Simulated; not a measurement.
## EuNi2As2: a changed input and its effect

System: EuNi2As2 (10 atoms in the cell).
Method of run A: DFT PBE, scalar-relativistic, plane waves, PAW, spin-polarised.

The structure derives from a Materials Project entry. Text and figures count atoms from 1; the logs count them from 0 in places.

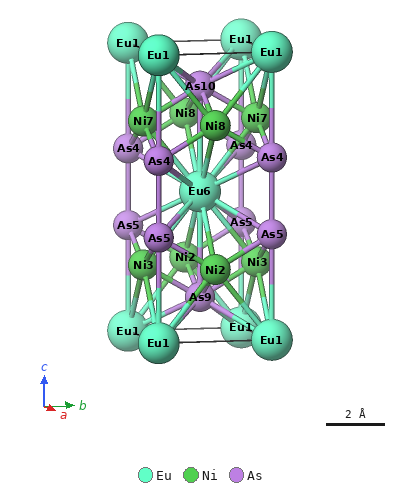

Figure 1. The input geometry (ball-and-stick view of the cell of the calculation, seen slightly off an axis; atoms are numbered from 1 in the order of the input).

### The input, run A
```yaml
crystal:
  lattice:
    - [4.106859536, 0.0, 0.0]
    - [0.0, 4.106859536, 0.0]
    - [0.0, 0.0, 10.1528536493]
  atoms:
    - { symbol: Eu, position: [0.0, 0.0, 0.0], spin: 7.0 }
    - { symbol: Ni, position: [0.0, 0.5, 0.25], spin: 0.8 }
    - { symbol: Ni, position: [0.5, 0.0, 0.25], spin: -0.8 }
    - { symbol: As, position: [0.0, 0.0, 0.6333519614] }
    - { symbol: As, position: [0.0, 0.0, 0.3666480386] }
    - { symbol: Eu, position: [0.5, 0.5, 0.5], spin: -7.0 }
    - { symbol: Ni, position: [0.5, 1.0, 0.75], spin: -0.8 }
    - { symbol: Ni, position: [1.0, 0.5, 0.75], spin: 0.8 }
    - { symbol: As, position: [0.5, 0.5, 1.1333519614] }
    - { symbol: As, position: [0.5, 0.5, 0.8666480386] }
basis:
  ecutwfc: 420
  ecutrho_ratio: 4
kpoints:
  mp_grid: { grid: [8, 8, 4] }
hamiltonian:
  xc: pbe
scf:
  occupations: { method: gaussian, width: 0.05 }
  lower_state_search: "off"
output:
  forces: true
  stress: true
  eigenvalues: true
  populations: true
magnetization:
  spin_polarized: true
```

Command:
```bash
dft run input.yaml --threads 2 --pin off --max-ram 5120MiB --backend cpu --events-out ev --progress --plain --runs-dir out
```

Hardware: 2 threads of Intel Xeon (Granite Rapids), 32 GiB of memory available, shared host.

### Output, shortened to warnings, some set-up lines, iterations and results (run A)
```
Basis set: ecut = 420 eV, 3345 PW (Γ), exchange–correlation on 60×60×144 points (8 copies of the dense FFT grid, shifted against one another)
Symmetry: 8 space group operations
k-points: 75 of 256
Initial density: superposition of atomic densities (chi_scale 0.1, normalization cell)
[...]
SCF iter   1: F=—  HF=-60322.269185 eV  |F-HF|=—  |Δ(HF+E_count)|=         —  Δρ=1.97e-1 (↑1.97e-1 ↓1.97e-1)  dr2=3.08e1  dr2_m=5.35e1  M=0.000 μB ∫|m|=14.768 μB  β_m=0.30  …
SCF iter   2: F=—  HF=-60322.279753 eV  |F-HF|=—  |Δ(HF+E_count)|=   1.06e-2  Δρ=1.38e-1 (↑1.38e-1 ↓1.38e-1)  dr2=3.37e0  dr2_m=2.86e1  M=0.000 μB ∫|m|=15.401 μB  β_m=0.30  …
SCF iter   3: F=—  HF=-60323.248162 eV  |F-HF|=—  |Δ(HF+E_count)|=   9.68e-1  Δρ=7.60e-2 (↑7.60e-2 ↓7.60e-2)  dr2=9.72e0  dr2_m=7.62e0  M=0.000 μB ∫|m|=13.796 μB  β_m=0.30  …
SCF iter   4: F=—  HF=-60323.508010 eV  |F-HF|=—  |Δ(HF+E_count)|=   2.60e-1  Δρ=7.82e-2 (↑7.82e-2 ↓7.82e-2)  dr2=2.01e0  dr2_m=9.20e0  M=0.000 μB ∫|m|=14.815 μB  β_m=0.30  …
SCF iter   5: F=—  HF=-60323.815109 eV  |F-HF|=—  |Δ(HF+E_count)|=   3.07e-1  Δρ=4.16e-2 (↑4.16e-2 ↓4.16e-2)  dr2=8.37e0  dr2_m=8.14e-1  M=0.000 μB ∫|m|=13.418 μB  β_m=0.30  …
[... 10 lines ...]
SCF iter  16: F=—  HF=-60323.814636 eV  |F-HF|=—  |Δ(HF+E_count)|=   1.52e-5  Δρ=6.43e-5 (↑6.43e-5 ↓6.43e-5)  dr2=1.46e-5  dr2_m=1.42e-6  M=0.000 μB ∫|m|=13.964 μB  β_m=0.89  …
SCF iter  17: F=—  HF=-60323.814637 eV  |F-HF|=—  |Δ(HF+E_count)|=   1.25e-6  Δρ=4.60e-5 (↑4.60e-5 ↓4.60e-5)  dr2=8.01e-6  dr2_m=1.01e-6  M=0.000 μB ∫|m|=13.965 μB  β_m=0.83  …
SCF iter  18: F=—  HF=-60323.814636 eV  |F-HF|=—  |Δ(HF+E_count)|=   9.18e-7  Δρ=1.56e-5 (↑1.56e-5 ↓1.56e-5)  dr2=8.77e-7  dr2_m=1.72e-7  M=0.000 μB ∫|m|=13.965 μB  β_m=0.79  …
SCF iter  19: F=-60323.814636 eV  HF=-60323.814636 eV  |F-HF|=1.72e-8  |Δ(HF+E_count)|=   7.60e-8  Δρ=2.01e-6 (↑2.01e-6 ↓2.01e-6)  dr2=3.18e-8  dr2_m=2.40e-9  M=0.000 μB …
SCF 1 converged in 19 iterations: F = -60323.814636 eV  dr2 = 3.18e-8
SCF converged after 19 iterations
Magnetization: 0.0000 μB (83.0000 up, 83.0000 down)
Absolute magnetization: 14.0238 μB (∫|ρ↑−ρ↓|, with the PAW one-centre terms)
Spin contamination: 6.9834 ħ² per cell (⟨S²⟩ above its minimum at these occupations)
Per-site moments (μB) at R_I (Å): [(6.683631745872226, 1.3216876456674664), (2.796286368005336e-6, 0.9778221001448878), (-2.796286367575906e-6, 0.9778221001448878), (0.01637446592217705, 0.977822100144888), (0.01637446592217799, 0.9778221001448878), (-6.683631745872226, 1.3216876456674664), …
Free energy (F): -60323.814636 eV
Harris-Foulkes:  -60323.814636 eV  (|F-HF|=1.72e-8)
Internal energy: -60323.807976 eV  (E = F + TS)
E sigma→0 (E₀):  -60323.811306 eV
Entropy (-TS):   -0.006660 eV (-0.666 meV/atom)
Fermi energy:    14.922023 eV
--- Per-component energies (eV) ---
  E_band       = -1934.001240
  E_kinetic    = 2270.310837
  E_local      = -26698.985061  (includes V_loc(G=0)·N_el)
  E_nonlocal   = 811.179992
  E_hartree    = 12251.296619
  E_xc         = -1019.320982
  E_vxc        = -1172.210719  (∫ρ·V_xc dr)
  E_paw        = -26649.668174  (= ΣΔE_a)
  E_vpaw       = -1646.882538  (= ΣTr[D̂ρ^β])
  E_aug_tail   = 0.001851  (compensation charges beyond the density's cutoff)
  E_ewald      = -21288.623059
  E_smearing   = -0.006660  (= −TS)
  E_closure    = -0.000000  (closes the sum)
  Σ components = -60323.814636   (vs F -60323.814636, Δ=0.00e0)
--- Forces (eV/Å), atoms counted from 1 ---
  atom   1  Eu    -0.00000000     0.00000000     0.00000000
  atom   2  Ni     0.00000000     0.00000000     0.00000299
  atom   3  Ni     0.00000000     0.00000000    -0.00000299
  atom   4  As     0.00000000     0.00000000     0.02541392
  atom   5  As     0.00000000     0.00000000    -0.02541392
  atom   6  Eu     0.00000000     0.00000000     0.00000000
  atom   7  Ni     0.00000000     0.00000000     0.00000299
  atom   8  Ni     0.00000000     0.00000000    -0.00000299
  atom   9  As     0.00000000     0.00000000     0.02541392
  atom  10  As     0.00000000     0.00000000    -0.02541392
  max |Σ_I F_I| component: 3.47e-18 eV/Å
--- Stress (GPa, compression-positive) ---
       -0.011169       0.000000       0.000000
        0.000000      -0.011169       0.000000
        0.000000       0.000000      -0.170147
  P = ⅓ Tr σ = -0.0642 GPa (-0.642 kbar)
--- Löwdin populations: 10 sites ---
  site symbol       q [e]    m [muB]
     0     Eu     17.1904     6.8974
     1     Ni     17.4751     0.0000
     2     Ni     17.4751    -0.0000
     3     As     15.2030     0.0378
[...]
```

The input of run B differs as follows (lines with − go, lines with + come):
```diff
-    - { symbol: Ni, position: [0.5, 0.0, 0.25], spin: -0.8 }
+    - { symbol: Ni, position: [0.5, 0.0, 0.25], spin: 0.8 }
-    - { symbol: Eu, position: [0.5, 0.5, 0.5], spin: -7.0 }
-    - { symbol: Ni, position: [0.5, 1.0, 0.75], spin: -0.8 }
+    - { symbol: Eu, position: [0.5, 0.5, 0.5], spin: 7.0 }
+    - { symbol: Ni, position: [0.5, 1.0, 0.75], spin: 0.8 }
```

Predict how the results change.

With the same functional and potentials, run B lies 2.8 meV per atom higher. The net moment of the cell goes from 0.00 to 13.59 μB. The largest force goes from 0.025 to 0.001 eV/Å. The SCF takes 20 iterations against 19. The irreducible k-points go from 75 to 45.

### Output, shortened to warnings, some set-up lines, iterations and results (run B)
```
Basis set: ecut = 420 eV, 3345 PW (Γ), exchange–correlation on 60×60×144 points (8 copies of the dense FFT grid, shifted against one another)
Symmetry: 32 space group operations
k-points: 45 of 256
Initial density: superposition of atomic densities (chi_scale 0.1, normalization cell)
[...]
SCF iter   1: F=—  HF=-60322.173627 eV  |F-HF|=—  |Δ(HF+E_count)|=         —  Δρ=2.01e-1 (↑1.95e-1 ↓2.01e-1)  dr2=3.10e1  dr2_m=5.38e1  M=14.370 μB ∫|m|=14.636 μB  β_m=0.30  …
SCF iter   2: F=—  HF=-60322.236539 eV  |F-HF|=—  |Δ(HF+E_count)|=   6.29e-2  Δρ=1.57e-1 (↑1.57e-1 ↓1.18e-1)  dr2=3.66e0  dr2_m=2.90e1  M=15.124 μB ∫|m|=15.380 μB  β_m=0.30  …
SCF iter   3: F=—  HF=-60323.213600 eV  |F-HF|=—  |Δ(HF+E_count)|=   9.77e-1  Δρ=9.61e-2 (↑5.07e-2 ↓9.61e-2)  dr2=9.88e0  dr2_m=7.79e0  M=13.365 μB ∫|m|=13.617 μB  β_m=0.30  …
SCF iter   4: F=—  HF=-60323.471604 eV  |F-HF|=—  |Δ(HF+E_count)|=   2.58e-1  Δρ=8.89e-2 (↑8.89e-2 ↓6.59e-2)  dr2=2.03e0  dr2_m=9.23e0  M=14.438 μB ∫|m|=14.705 μB  β_m=0.30  …
SCF iter   5: F=—  HF=-60323.882223 eV  |F-HF|=—  |Δ(HF+E_count)|=   4.11e-1  Δρ=4.99e-2 (↑4.42e-2 ↓4.99e-2)  dr2=1.21e1  dr2_m=7.63e-1  M=12.626 μB ∫|m|=12.893 μB  β_m=0.30  …
[... 11 lines ...]
SCF iter  17: F=—  HF=-60323.786954 eV  |F-HF|=—  |Δ(HF+E_count)|=   3.75e-6  Δρ=4.09e-5 (↑4.09e-5 ↓1.67e-5)  dr2=2.09e-6  dr2_m=8.98e-7  M=13.588 μB ∫|m|=13.858 μB  β_m=0.86 …
SCF iter  18: F=—  HF=-60323.786954 eV  |F-HF|=—  |Δ(HF+E_count)|=   6.39e-7  Δρ=6.64e-5 (↑6.64e-5 ↓1.23e-5)  dr2=9.22e-6  dr2_m=1.47e-6  M=13.588 μB ∫|m|=13.859 μB  β_m=0.86 …
SCF iter  19: F=—  HF=-60323.786954 eV  |F-HF|=—  |Δ(HF+E_count)|=   4.33e-7  Δρ=7.93e-6 (↑7.93e-6 ↓1.67e-6)  dr2=1.46e-7  dr2_m=2.18e-8  M=13.587 μB ∫|m|=13.858 μB  β_m=0.70 …
SCF iter  20: F=-60323.786954 eV  HF=-60323.786954 eV  |F-HF|=4.36e-8  |Δ(HF+E_count)|=   3.14e-8  Δρ=4.64e-6 (↑4.64e-6 ↓1.79e-6)  dr2=4.57e-8  dr2_m=8.56e-9  M=13.587 μB …
SCF 1 converged in 20 iterations: F = -60323.786954 eV  dr2 = 4.57e-8
SCF converged after 20 iterations
Magnetization: 13.5868 μB (89.7934 up, 76.2066 down)
Absolute magnetization: 13.8632 μB (∫|ρ↑−ρ↓|, with the PAW one-centre terms)
Spin contamination: 0.2503 ħ² per cell (⟨S²⟩ above its minimum at these occupations)
Per-site moments (μB) at R_I (Å): [(6.675971394402278, 1.3216876456674664), (-0.011084244004790557, 0.9778221001448878), (-0.011084244004790491, 0.9778221001448878), (-0.014105288510118611, 0.977822100144888), (-0.014105288510117353, 0.9778221001448878), (6.675971394402276, 1.3216876456674664), …
Free energy (F): -60323.786954 eV
Harris-Foulkes:  -60323.786954 eV  (|F-HF|=4.36e-8)
Internal energy: -60323.780068 eV  (E = F + TS)
E sigma→0 (E₀):  -60323.783511 eV
Entropy (-TS):   -0.006885 eV (-0.689 meV/atom)
Fermi energy:    14.920588 eV
--- Per-component energies (eV) ---
  E_band       = -1933.141701
  E_kinetic    = 2270.059871
  E_local      = -26700.289804  (includes V_loc(G=0)·N_el)
  E_nonlocal   = 812.085804
  E_hartree    = 12252.306729
  E_xc         = -1019.145256
  E_vxc        = -1171.990278  (∫ρ·V_xc dr)
  E_paw        = -26650.176205  (= ΣΔE_a)
  E_vpaw       = -1647.613146  (= ΣTr[D̂ρ^β])
  E_aug_tail   = 0.001851  (compensation charges beyond the density's cutoff)
  E_ewald      = -21288.623059
  E_smearing   = -0.006885  (= −TS)
  E_closure    = 0.000000  (closes the sum)
  Σ components = -60323.786954   (vs F -60323.786954, Δ=0.00e0)
--- Forces (eV/Å), atoms counted from 1 ---
  atom   1  Eu     0.00000000     0.00000000    -0.00000000
  atom   2  Ni     0.00000000    -0.00000000     0.00000000
  atom   3  Ni    -0.00000000     0.00000000     0.00000000
  atom   4  As     0.00000000     0.00000000    -0.00134468
  atom   5  As     0.00000000     0.00000000     0.00134468
  atom   6  Eu     0.00000000    -0.00000000     0.00000000
  atom   7  Ni     0.00000000    -0.00000000    -0.00000000
  atom   8  Ni    -0.00000000     0.00000000     0.00000000
  atom   9  As     0.00000000     0.00000000    -0.00134468
  atom  10  As     0.00000000     0.00000000     0.00134468
  max |Σ_I F_I| component: 5.51e-17 eV/Å
--- Stress (GPa, compression-positive) ---
        0.043946      -0.000000       0.000000
       -0.000000       0.043946       0.000000
        0.000000       0.000000      -0.095223
  P = ⅓ Tr σ = -0.0024 GPa (-0.024 kbar)
--- Löwdin populations: 10 sites ---
  site symbol       q [e]    m [muB]
     0     Eu     17.1872     6.8680
     1     Ni     17.4756    -0.0106
     2     Ni     17.4756    -0.0106
     3     As     15.2038    -0.0310
[...]
```

### The two runs side by side

| quantity | run A | run B |
| --- | --- | --- |
| outcome | converged | converged |
| free energy per atom (eV) | −6032.3815 | −6032.3787 |
| energy per atom, smearing taken to zero (eV) | −6032.3811 | −6032.3784 |
| gap on the mesh (eV) | 0.00 | 0.00 |
| net moment of the cell (μB) | 0.00 | 13.59 |
| absolute moment of the cell (μB) | 14.02 | 13.86 |
| pressure (GPa) | −0.06 | 0.00 |
| largest force (eV/Å) | 0.025 | 0.001 |
| SCF iterations | 19 | 20 |
| irreducible k-points | 75 | 45 |
| plane waves at Γ | 3345 | 3345 |
| wall time (shared host) | 59 s | 67 s |
